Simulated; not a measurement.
# SiAsH3 (singlet): one geometry, many settings

What do other methods and options give for SiAsH3 (singlet) at this geometry, and how long do they take?

Method: the settings change from run to run; program: unnamed code, Gaussian basis.

27 further runs of the same task are left out: 12 that didn't finish, 15 set aside as unsound or not needed.

## Step 1: The system

The geometry is a PBE0/def2-TZVP stationary point (not a proven minimum) of the parent state, kept for this charge and spin. No spin-orbit coupling is included. The filled d shell of As may be among the frozen orbitals whatever the setting's name suggests; the logs give the count.

5 atoms, charge 0, spin multiplicity 1.

Atoms are counted from 1 here; the program's logs count them from 0.

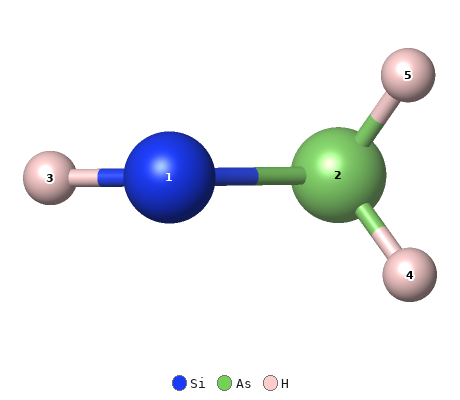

The geometry (silicon blue, arsenic green, hydrogen pink); atoms are numbered from 1 in the order of the file.

## Step 2: HF/cc-pVDZ

Contents of in.yaml:

```yaml
crystal:
  periodic: [false, false, false]
  atoms:
    - {symbol: Si, position_ang: [0.000000, 0.139300, 1.693106]}
    - {symbol: As, position_ang: [0.000000, -0.062043, -0.642439]}
    - {symbol: H, position_ang: [0.000000, -1.165176, 2.425283]}
    - {symbol: H, position_ang: [1.102624, 0.947723, -0.924517]}
    - {symbol: H, position_ang: [-1.102625, 0.947723, -0.924517]}
basis:
  gaussian: {orbitals: cc-pVDZ}
magnetization: {spin_polarized: false}
hamiltonian: {xc: hf}
output: {forces: true, orbitals: {seedname: orbitals}}
```

The run is started by

```console
$ dft run in.yaml --threads 1 --pin off --events-out ev --progress --plain --max-ram 2393MiB
```

The log of the run:

```text
Functional definition: HF
  name "HF"
  cite "Fock, Z. Phys. 61, 126 (1930) doi:10.1007/BF01340294"
  parent pbe
  exchange = exact_x
  correlation = 0
643 factors; integrals over basis functions are off by at most 1.1e-3 eV
mean field evaluation 1: about -68701.6402 eV, gradient 1.1e1 eV
mean field evaluation 2: about -68701.6569 eV, gradient 1.1e1 eV
mean field evaluation 4: about -68702.3835 eV, gradient 1.1e0 eV
mean field evaluation 8: about -68702.3951 eV, gradient 8.5e-4 eV
mean field -68702.39508438 eV, -2524.7664511951 hartree, gradient 2.3e-5 eV, S^2 0.000000; 0 other end points of the search recorded, 0 dependent functions left out
the calculation of the forces begins
reference -68702.39508438 eV, -2524.7664511951 hartree; 25, 25 occupied and 35, 35 virtual orbitals, 643 factors
Total energy: -68702.39508438 eV, -2524.7664511951 hartree
Atom 0 at     0.000000     0.139300     1.693106 Å, force    -0.000000     2.045976     1.923799 eV/Å
Atom 1 at     0.000000    -0.062043    -0.642439 Å, force    -0.000000    -1.045707    -2.039652 eV/Å
Atom 2 at     0.000000    -1.165176     2.425283 Å, force     0.000000    -0.889684    -0.745908 eV/Å
Atom 3 at     1.102624     0.947723    -0.924517 Å, force    -0.079430    -0.055292     0.430881 eV/Å
Atom 4 at    -1.102625     0.947723    -0.924517 Å, force     0.079430    -0.055292     0.430881 eV/Å
Dipole moment:     0.000000    -0.056088     0.035297 e Å
```

Run time: 2.5 s. Hardware: 1 thread of Intel Xeon at 2.50GHz, shared host.

## Step 3: MP2 on RHF/6-31G

Changes to in.yaml since step 2:

```diff
@@ -9,5 +9,4 @@
 basis:
-  gaussian: {orbitals: cc-pVDZ}
+  gaussian: {orbitals: 6-31G}
 magnetization: {spin_polarized: false}
-hamiltonian: {xc: hf}
-output: {forces: true, orbitals: {seedname: orbitals}}
+correlation: {method: mp2, electrons: valence}
```

The command is unchanged.

The log of the run:

```text
Functional definition: HF
  name "HF"
  cite "Fock, Z. Phys. 61, 126 (1930) doi:10.1007/BF01340294"
  parent pbe
  exchange = exact_x
  correlation = 0
486 factors; integrals over basis functions are off by at most 3.2e-4 eV
mean field evaluation 1: about -68691.3272 eV, gradient 9.6e0 eV
mean field evaluation 2: about -68691.3961 eV, gradient 9.8e0 eV
mean field evaluation 4: about -68691.9648 eV, gradient 9.5e-1 eV
mean field evaluation 8: about -68691.9734 eV, gradient 1.2e-4 eV
mean field -68691.97337885 eV, -2524.3834605808 hartree, gradient 2.3e-6 eV, S^2 0.000000; 0 other end points of the search recorded, 0 dependent functions left out; unrestricted orbitals would lower it
mean field evaluation 16: about -68692.0682 eV, gradient 1.1e1 eV
14 core orbitals not correlated: weight in the atoms' cores, before any rotation towards them, 1.000 or more for the frozen orbitals, at most 0.000 for the correlated occupied ones
reference -68691.97337885 eV, -2524.3834605808 hartree; 11, 11 occupied and 23, 23 virtual orbitals, 486 factors
second order -6.65933918 eV of doubles, -0.00000000 eV of singles
Total energy: -68698.63271802 eV, -2524.6281867816 hartree
```

Run time: 1.6 s. Hardware: 1 thread of Intel Xeon at 2.50GHz, shared host.

## Step 4: HF/6-31G*

Changes to in.yaml since step 3:

```diff
@@ -9,4 +9,6 @@
 basis:
-  gaussian: {orbitals: 6-31G}
+  gaussian: {orbitals: "6-31G*"}
 magnetization: {spin_polarized: false}
-correlation: {method: mp2, electrons: valence}
+hamiltonian: {xc: hf}
+scf: {lower_state_search: off}
+output: {orbitals: {seedname: orbitals}}
```

Launched as before.

The log of the run:

```text
Functional definition: HF
  name "HF"
  cite "Fock, Z. Phys. 61, 126 (1930) doi:10.1007/BF01340294"
  parent pbe
  exchange = exact_x
  correlation = 0
these checks for a lower state are left out or cut short: stability, starts, cluster_reference, orbital_swaps, neighbouring_geometries, increment
592 factors; integrals over basis functions are off by at most 1.1e-3 eV
mean field evaluation 1: about -68693.9279 eV, gradient 1.1e1 eV
mean field evaluation 2: about -68693.9466 eV, gradient 1.1e1 eV
mean field evaluation 4: about -68694.6615 eV, gradient 1.5e0 eV
mean field evaluation 8: about -68694.6744 eV, gradient 1.8e-4 eV
mean field -68694.67444344 eV, -2524.4827228736 hartree, gradient 2.0e-6 eV, S^2 0.000000; 0 other end points of the search recorded, 0 dependent functions left out
reference -68694.67444344 eV, -2524.4827228736 hartree; 25, 25 occupied and 35, 35 virtual orbitals, 592 factors
Total energy: -68694.67444344 eV, -2524.4827228736 hartree
Checks for a lower state left out: stability, starts, cluster_reference, orbital_swaps, neighbouring_geometries, increment
```

Run time: 1.5 s. Hardware: 1 thread of Intel Xeon at 2.50GHz, shared host.

## Step 5: CCSD on UHF/STO-3G

Changes to in.yaml since step 4:

```diff
@@ -9,6 +9,4 @@
 basis:
-  gaussian: {orbitals: "6-31G*"}
-magnetization: {spin_polarized: false}
-hamiltonian: {xc: hf}
-scf: {lower_state_search: off}
-output: {orbitals: {seedname: orbitals}}
+  gaussian: {orbitals: STO-3G}
+magnetization: {spin_polarized: true, initial_magnetization: 0}
+correlation: {method: ccsd, electrons: outside_noble_gas}
```

Launched as before.

The log of the run (excerpt; [...] marks lines left out):

```text
Functional definition: HF
  name "HF"
  cite "Fock, Z. Phys. 61, 126 (1930) doi:10.1007/BF01340294"
  parent pbe
[...]
312 factors; integrals over basis functions are off by at most 2.3e-5 eV
[...]
mean field -67934.60855160 eV, -2496.5508165397 hartree, gradient 2.7e-6 eV, S^2 0.501560; 7 other end points of the search recorded, 0 dependent functions left out
determinant -67934.60855160 eV, -2496.5508165397 hartree, with singles and doubles -67936.82307854 eV, -2496.6321989038 hartree
determinant -67933.54364035 eV, -2496.5116817730 hartree, with singles and doubles -67936.13668756 eV, -2496.6069745005 hartree
determinant -67934.41951155 eV, -2496.5438694461 hartree, with singles and doubles -67936.89805372 eV, -2496.6349541907 hartree
19 core orbitals not correlated: weight in the atoms' cores, before any rotation towards them, 0.995 or more for the frozen orbitals, at most 0.004 for the correlated occupied ones
reference -67934.60855160 eV, -2496.5508165397 hartree; 6, 6 occupied and 5, 5 virtual orbitals, 312 factors
second order -1.43677231 eV of doubles, -0.00000000 eV of singles
cycle   1  -2.21681595 eV  change   -2.3e-3 eV  update   8.7e-3
[...]
cycle  14  -2.28584112 eV  change    5.1e-6 eV  update   4.6e-6
Total energy: -67936.89439272 eV, -2496.6348196516 hartree
```

Run time: 4.3 s. Hardware: 1 thread of Intel Xeon at 2.50GHz, shared host.

From the report: ⟨S²⟩ of the determinant 0.502 (pure singlet: 0.00); correlation -2.2858 eV; T1 0.094; largest double amplitude 0.10. The determinant is far from a pure spin state, so its energy mixes those of several spin states (harmless only where they are near-degenerate, as at dissociation).

## Step 6: HF/def2-SVP

Changes to in.yaml since step 5:

```diff
@@ -9,4 +9,5 @@
 basis:
-  gaussian: {orbitals: STO-3G}
-magnetization: {spin_polarized: true, initial_magnetization: 0}
-correlation: {method: ccsd, electrons: outside_noble_gas}
+  gaussian: {orbitals: def2-SVP}
+magnetization: {spin_polarized: false}
+hamiltonian: {xc: hf}
+output: {orbitals: {seedname: orbitals}}
```

Same command.

The log of the run:

```text
Functional definition: HF
  name "HF"
  cite "Fock, Z. Phys. 61, 126 (1930) doi:10.1007/BF01340294"
  parent pbe
  exchange = exact_x
  correlation = 0
637 factors; integrals over basis functions are off by at most 1.1e-3 eV
mean field evaluation 1: about -68692.3661 eV, gradient 1.1e1 eV
mean field evaluation 2: about -68692.3668 eV, gradient 1.1e1 eV
mean field evaluation 4: about -68693.0878 eV, gradient 1.2e0 eV
mean field evaluation 8: about -68693.0987 eV, gradient 3.9e-2 eV
mean field -68693.09869753 eV, -2524.4248152794 hartree, gradient 8.2e-5 eV, S^2 0.000000; 0 other end points of the search recorded, 0 dependent functions left out
reference -68693.09869753 eV, -2524.4248152794 hartree; 25, 25 occupied and 40, 40 virtual orbitals, 637 factors
Total energy: -68693.09869753 eV, -2524.4248152794 hartree
```

It took 1.6 s on 1 thread of Intel Xeon at 2.50GHz, shared host.

## Step 7: CCSD(T)/cc-pVDZ

Changes to in.yaml since step 6:

```diff
@@ -9,5 +9,6 @@
 basis:
-  gaussian: {orbitals: def2-SVP}
+  gaussian: {orbitals: cc-pVDZ}
 magnetization: {spin_polarized: false}
-hamiltonian: {xc: hf}
-output: {orbitals: {seedname: orbitals}}
+hamiltonian: {xc: {name: r2SCAN}}
+correlation: {method: ccsd_t, electrons: valence}
+output: {forces: true}
```

Same command.

The log of the run (excerpt; [...] marks lines left out):

```text
Functional definition: r2SCAN
  name "r2SCAN"
  cite "Furness, Kaplan, Ning, Perdew & Sun, J. Phys. Chem. Lett. 11, 8208 (2020) doi:10.1021/acs.jpclett.0c02405"
  cite "Furness, Kaplan, Ning, Perdew & Sun, J. Phys. Chem. Lett. 11, 9248 (2020) doi:10.1021/acs.jpclett.0c03077"
  parent r2scan
[...]
643 factors; integrals over basis functions are off by at most 1.1e-3 eV
[...]
mean field -68763.36921991 eV, -2527.0072093460 hartree, gradient 2.5e-6 eV, S^2 0.000000; 3 other end points of the search recorded, 0 dependent functions left out; unrestricted orbitals would lower it
14 core orbitals not correlated: weight in the atoms' cores, before any rotation towards them, 1.000 or more for the frozen orbitals, at most 0.000 for the correlated occupied ones
reference -68701.83688792 eV, -2524.7459378536 hartree; 11, 11 occupied and 35, 35 virtual orbitals, 643 factors
second order -6.16162519 eV of doubles, -0.40297590 eV of singles
cycle   1  -7.07252209 eV  change   -5.2e-1 eV  update   7.6e-2
[...]
cycle  12  -7.42519421 eV  change    5.7e-7 eV  update   2.0e-6
perturbative correction -0.23751231 eV, -0.0087284163 hartree
[...]
Total energy: -68709.49959444 eV, -2525.0275371240 hartree
Atom 0 at     0.000000     0.139300     1.693106 Å, force    -0.000000     2.172476     1.765171 eV/Å
Atom 1 at     0.000000    -0.062043    -0.642439 Å, force     0.000000    -1.484983    -1.962879 eV/Å
Atom 2 at     0.000000    -1.165176     2.425283 Å, force     0.000000    -1.027598    -0.601330 eV/Å
Atom 3 at     1.102624     0.947723    -0.924517 Å, force     0.021406     0.170053     0.399519 eV/Å
Atom 4 at    -1.102625     0.947723    -0.924517 Å, force    -0.021406     0.170053     0.399519 eV/Å
Dipole moment:     0.000000    -0.015119     0.025624 e Å
```

It took 23 s on 1 thread of Intel Xeon at 2.50GHz, shared host.

From the report: correlation -7.6627 eV; T1 0.015; largest double amplitude 0.09. The orbitals are Kohn-Sham ones, so correlation energy and T1 don't compare with those on Hartree-Fock orbitals.

## Step 8: HF/cc-pVDZ

Changes to in.yaml since step 7:

```diff
@@ -11,4 +11,3 @@
 magnetization: {spin_polarized: false}
-hamiltonian: {xc: {name: r2SCAN}}
-correlation: {method: ccsd_t, electrons: valence}
-output: {forces: true}
+hamiltonian: {xc: hf}
+output: {orbitals: {seedname: orbitals}}
```

The command is unchanged.

The log of the run:

```text
Functional definition: HF
  name "HF"
  cite "Fock, Z. Phys. 61, 126 (1930) doi:10.1007/BF01340294"
  parent pbe
  exchange = exact_x
  correlation = 0
643 factors; integrals over basis functions are off by at most 1.1e-3 eV
mean field evaluation 1: about -68701.6402 eV, gradient 1.1e1 eV
mean field evaluation 2: about -68701.6569 eV, gradient 1.1e1 eV
mean field evaluation 4: about -68702.3835 eV, gradient 1.1e0 eV
mean field evaluation 8: about -68702.3951 eV, gradient 8.5e-4 eV
mean field -68702.39508438 eV, -2524.7664511951 hartree, gradient 2.3e-5 eV, S^2 0.000000; 0 other end points of the search recorded, 0 dependent functions left out
reference -68702.39508438 eV, -2524.7664511951 hartree; 25, 25 occupied and 35, 35 virtual orbitals, 643 factors
Total energy: -68702.39508438 eV, -2524.7664511951 hartree
```

Wall time 1.7 s (1 thread of Intel Xeon at 2.50GHz, shared host).

## Step 9: CCSDTQ on RHF/STO-3G

Changes to in.yaml since step 8:

```diff
@@ -9,5 +9,5 @@
 basis:
-  gaussian: {orbitals: cc-pVDZ}
+  gaussian: {orbitals: STO-3G}
 magnetization: {spin_polarized: false}
-hamiltonian: {xc: hf}
-output: {orbitals: {seedname: orbitals}}
+correlation: {method: ccsdtq, electrons: outside_noble_gas}
+accuracy: high
```

Launched as before.

The log of the run (excerpt; [...] marks lines left out):

```text
Functional definition: HF
  name "HF"
  cite "Fock, Z. Phys. 61, 126 (1930) doi:10.1007/BF01340294"
  parent pbe
[...]
452 factors; integrals over basis functions are off by at most 4.3e-9 eV
[...]
mean field -67934.41962968 eV, -2496.5438737872 hartree, gradient 3.5e-8 eV, S^2 0.000000; 0 other end points of the search recorded, 0 dependent functions left out; unrestricted orbitals would lower it
19 core orbitals not correlated: weight in the atoms' cores, before any rotation towards them, 0.995 or more for the frozen orbitals, at most 0.004 for the correlated occupied ones
reference -67934.41962968 eV, -2496.5438737872 hartree; 6, 6 occupied and 5, 5 virtual orbitals, 452 factors
second order -1.60402729 eV of doubles, -0.00000000 eV of singles
cycle   1  -2.12704177 eV  change   -5.2e-1 eV  update   7.3e-2
[...]
cycle  27  -2.49799916 eV  change   2.4e-10 eV  update  9.0e-10
Total energy: -67936.91762883 eV, -2496.6356735629 hartree
```

Run time: 11 s. Hardware: 1 thread of Intel Xeon at 2.50GHz, shared host.

From the report: correlation -2.4980 eV; T1 0.008; largest double amplitude 0.10.

## Step 10: HF/6-31G*

Changes to in.yaml since step 9:

```diff
@@ -9,5 +9,6 @@
 basis:
-  gaussian: {orbitals: STO-3G}
+  gaussian: {orbitals: "6-31G*", fitting: {mean_field: def2-universal-jkfit}}
 magnetization: {spin_polarized: false}
-correlation: {method: ccsdtq, electrons: outside_noble_gas}
+hamiltonian: {xc: hf, pseudopotentials: {relativity: none}}
 accuracy: high
+output: {orbitals: {seedname: orbitals}}
```

Launched as before.

The log of the run:

```text
Functional definition: HF
  name "HF"
  cite "Fock, Z. Phys. 61, 126 (1930) doi:10.1007/BF01340294"
  parent pbe
  exchange = exact_x
  correlation = 0
448 factors; integrals over basis functions are off by at most 8.5e-2 eV
mean field evaluation 1: about -68693.9480 eV, gradient 1.1e1 eV
mean field evaluation 2: about -68694.5852 eV, gradient 3.5e0 eV
mean field evaluation 4: about -68694.6694 eV, gradient 5.0e-1 eV
mean field evaluation 8: about -68694.6710 eV, gradient 2.0e-8 eV
mean field -68694.67103461 eV, -2524.4825976014 hartree, gradient 2.0e-8 eV, S^2 0.000000; 0 other end points of the search recorded, 0 dependent functions left out
reference -68694.67103461 eV, -2524.4825976014 hartree; 25, 25 occupied and 35, 35 virtual orbitals, 448 factors
Total energy: -68694.67103461 eV, -2524.4825976014 hartree
```

Wall time 1.2 s (1 thread of Intel Xeon at 2.50GHz, shared host).

## Step 11: All runs side by side

Where basis and cores are those of an earlier RCCSDT(Q)/cc-pVDZ run (-68709.0758 eV), and the state is the same kind, the miss against it is given.

```csv
level,correlated,functions,energy (eV),from RCCSDT(Q) (meV),time
HF/cc-pVDZ,,60,-68702.3951,6680.7,2.5 s
MP2 on RHF/6-31G,valence,48,-68698.6327,,1.6 s
HF/6-31G*,,60,-68694.6744,,1.5 s
CCSD on UHF/STO-3G,outside noble gas,30,-67936.8944,,4.3 s
HF/def2-SVP,,65,-68693.0987,,1.6 s
CCSD(T)/cc-pVDZ (on r2SCAN orbitals),valence,60,-68709.4996,,23 s
HF/cc-pVDZ,,60,-68702.3951,6680.7,1.7 s
CCSDTQ on RHF/STO-3G,outside noble gas,30,-67936.9176,,11 s
HF/6-31G*,,60,-68694.6710,,1.2 s
```

## Step 12: What came out

| quantity | value |
| --- | --- |
| runs | 9 |
| quickest | HF/6-31G*, 1.2 s |
| slowest | CCSD(T)/cc-pVDZ (on r2SCAN orbitals), 23 s |

In words: Total energies in different bases, with other cores or another treatment of relativity can't be set against each other. CCSD(T)/cc-pVDZ (on r2SCAN orbitals) took 19 times as long as HF/6-31G*; the jobs differ in more than the method. Hartree-Fock, CASSCF and CASCI lack dynamic correlation by design.
